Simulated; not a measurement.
## Pb₂Au: an electron-density study

Space group Ibam; the calculation finds a residual pressure of about −2 GPa at this fixed cell. The cell comes from a database of computed structures, not from a measurement.

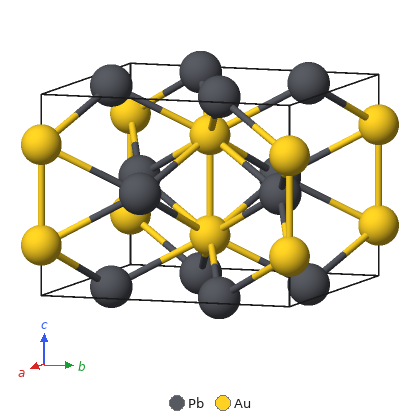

The conventional cell.

Input file:

```
crystal:
  lattice:
    - [-3.7106617028, 3.7158680482, 2.8576328593]
    - [3.7106617028, -3.7158680482, 2.8576328593]
    - [3.7106617028, 3.7158680482, -2.8576328593]
  atoms:
    - { symbol: Pb, position: [0.15965722, 0.15955745, 0.31921467] }
    - { symbol: Pb, position: [0.65965722, 0.34044255, 9.977e-05] }
    - { symbol: Pb, position: [0.34034278, 0.65955745, 0.99990023] }
    - { symbol: Pb, position: [0.84034278, 0.84044255, 0.68078533] }
    - { symbol: Au, position: [0.75, 0.25, 0.5] }
    - { symbol: Au, position: [0.25, 0.75, 0.5] }
basis:
  ecutwfc: 420
  fft_grid_basis: typed
kpoints:
  mp_grid: { grid: [8, 8, 8] }
hamiltonian:
  xc: pbesol
scf:
  occupations: { method: gaussian, width: 0.05 }
output:
  forces: true
  stress: true
  eigenvalues: true
  bader: true
  write_density: true
  volumetric_format: npy
  elf: true
```

Launched as:

```sh
dft run input.yaml --threads 2 --pin off --max-ram 5120MiB --backend cpu --events-out ev --progress --plain --runs-dir out
```

The picture shows the conventional cell (a = 7.42 Å, b = 7.43 Å, c = 5.72 Å, α = 90.00°, β = 90.00°, γ = 90.00°).

All numbers below come from DFT PBEsol, scalar-relativistic, plane waves, PAW.

Core electrons are frozen (PAW), so the maps are meaningful between the atoms, not at the nuclei.

### 1. Bonding charge

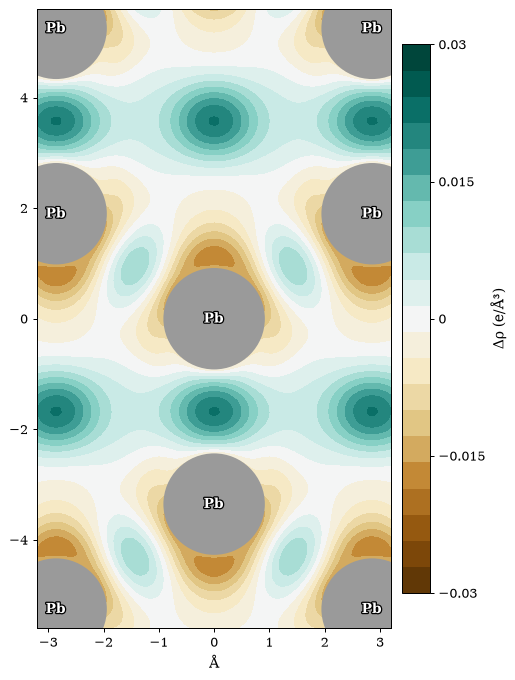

Bonding charge density, ρ(crystal) − Σ ρ(neutral atoms): a map on the (11̄0) plane of the conventional cell, with grey discs over the atomic cores. Cores are masked to 0.9 Å (Pb) and 0.9 Å (Au).

Question: What does the deformation density say about the bonding?

Answer: Au–Au (2.86 Å): Δρ is +0.05 e/Å³ at the midpoint (this contact isn't in the plane drawn). Au–Pb (3.14 Å): Δρ is +0.02 e/Å³ at the midpoint (this contact isn't in the plane drawn). Pb–Pb (3.35 Å): Δρ is +0.02 e/Å³ at the midpoint. Over the whole cell, outside the masked cores, the largest gain, 0.05 e/Å³, lies 1.4 Å from a gold nucleus, and the largest loss lies at the edge of the masked core of Au. The rearranged charge, half the integral of |Δρ|, is about 0.16 e an atom. Bader charges: Pb +0.29 and Au −0.58 e. Among metals such charges hang on how the charge between the atoms is shared out.

### 2. States by energy

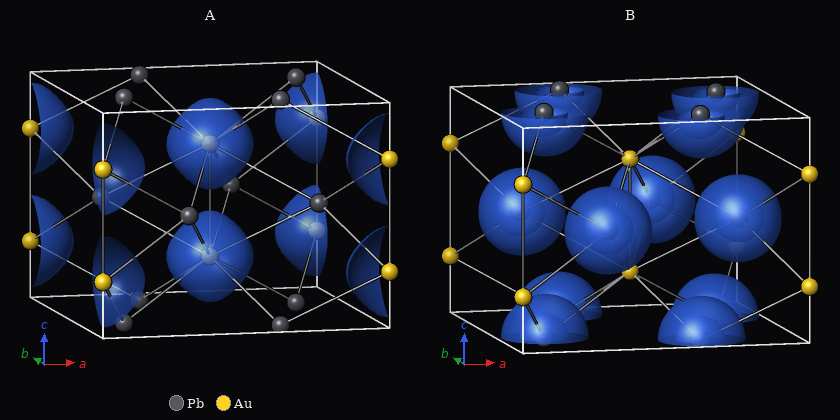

Pb₂Au: densities of the states in two energy windows, as isosurfaces (each at a level of its own) in the conventional cell.

Question: The windows, about the Fermi level, are −11.4 to −7.6 eV and −7.6 to −3.8 eV. Which panel shows which?

Answer: Panel A: −7.6 to −3.8 eV, the middle third of the occupied valence band, mainly Au 5d (80 %) and Pb 6p (10 %).
Panel B: −11.4 to −7.6 eV, the lower third of the occupied valence band, mainly Pb 6s (75 %) and Pb 6p (15 %).
The characters are Löwdin shares on a minimal set of atomic orbitals. At the bottom of an sp band the diffuse p orbitals of such a set take a share of s-like charge between the atoms, so the p share there is overstated.

### 3. Moving an atom

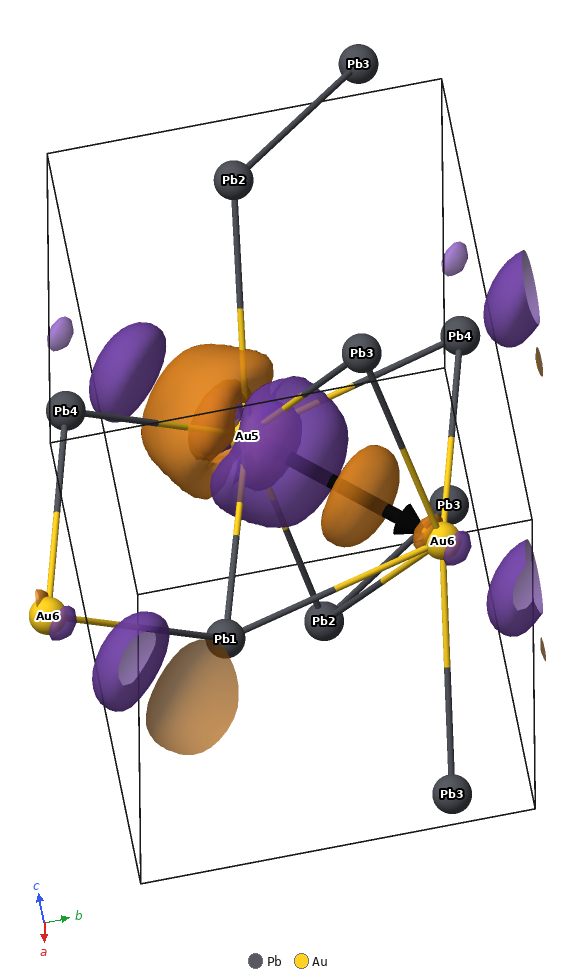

Au5 was moved by 0.05 Å along [1 1 0] in the axes of the cell drawn (arrow, not to scale). Change of the density less the rigid motion of the neutral atom's own density: orange surfaces at +0.002 and purple ones at −0.002 e/Å³, in the cell of the calculation (origin moved) seen at an oblique angle.

Question: How do the electrons respond beyond following the atom?

Answer: About 0.04 e is rearranged in the cell. Outside the cores the largest gain lies at the edge of the masked core of Au, and the largest loss lies there too, on other sides.

Question: What restoring force does the calculation give for this move?

Answer: The force on it changes by 0.28 eV/Å along the move, against it: a stiffness of about 5.7 eV/Å² for this sublattice shift.

### 4. Taking out a sublattice

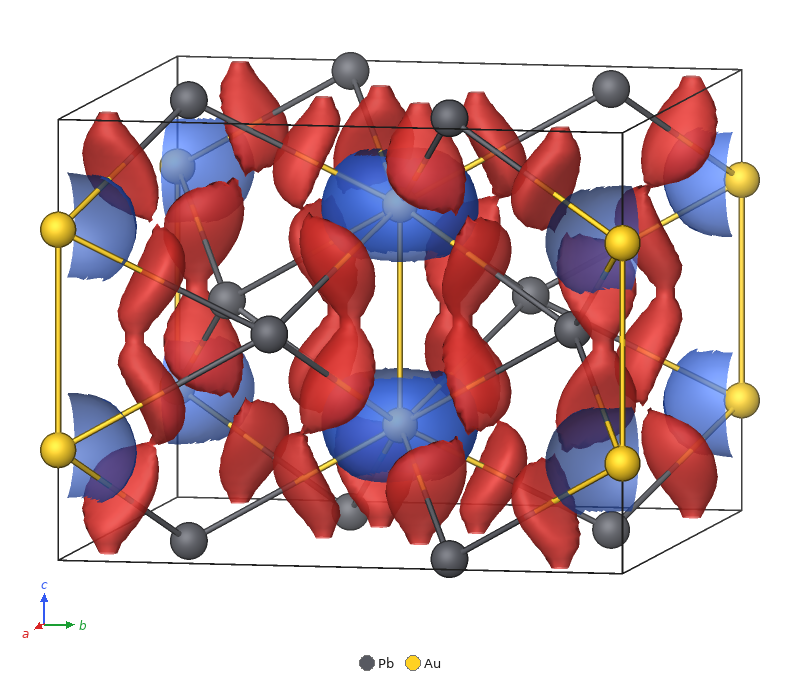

Density of the crystal less the densities of its Pb sublattice and of the rest (Au), each computed alone with the atoms in place (the rest without spin, the Pb sublattice without): red surfaces at +0.02 and blue ones at −0.02 e/Å³, in the conventional cell seen slightly off an axis (the regions close to the nuclei are left out). Cores are masked to 0.9 Å (Pb) and 0.9 Å (Au).

Question: What does the difference density show?

Answer: Over the whole cell, outside the masked cores, the largest gain, 0.03 e/Å³, lies 1.4 Å from a gold nucleus and 1.7 Å from a lead one, and the largest loss lies at the edge of the masked core of Au.
About 0.2 e is rearranged for each Pb atom.
By Bader's partition Pb carries +0.29 e, so it gives electrons to the rest. Among metals such charges hang on how the charge between the atoms is shared out.

Question: What is E(crystal) − E(Pb sublattice) − E(rest) for each Pb atom?

Answer: E(crystal) − E(Pb sublattice) − E(rest) is −1.5 eV for each Pb atom (negative: bound). The references are the frozen sublattices, not the elements, so this isn't a formation energy. A moment in a sublattice run without spin would make it less negative.

### 5. Change of volume

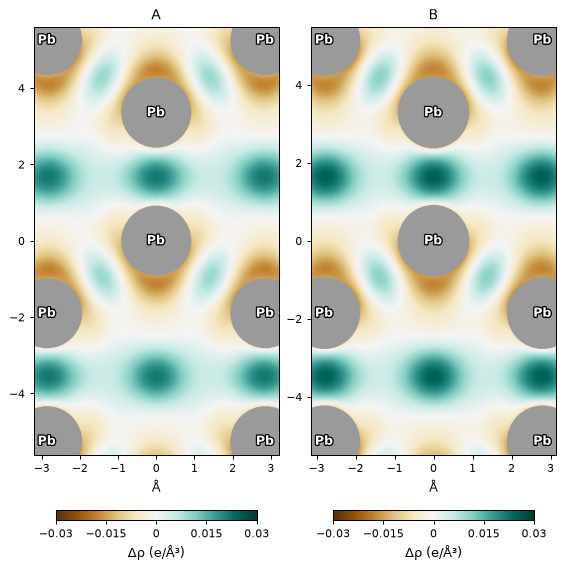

Pb₂Au: deformation density on the (110) plane of the conventional cell at two volumes, with the same fractional coordinates and one colour scale. Grey discs cover the cores. Panel B has 94 % of the volume of panel A.

Question: What changes between the database cell and the scaled one?

Answer: From A to B, Pb–Pb goes from 3.35 to 3.28 Å, and Δρ at its midpoint from +0.022 to +0.025 e/Å³. The pressure is −2.2 GPa in A and 2.1 GPa in B. The rearranged charge is 0.16 e an atom in A and 0.16 e in B.

### 6. Putting it together

The two pressures give a mean stiffness −ΔP/Δln V of about 70 GPa over this range, with the atoms held at their fractional positions.

Run times: 38 s (base cell), 30 s (state densities), 69 s (moved atom), 8.8 s (the rest), 21 s (sublattice Pb) and 39 s (scaled cell), on 2 threads of Arm Neoverse V2 (shared host).
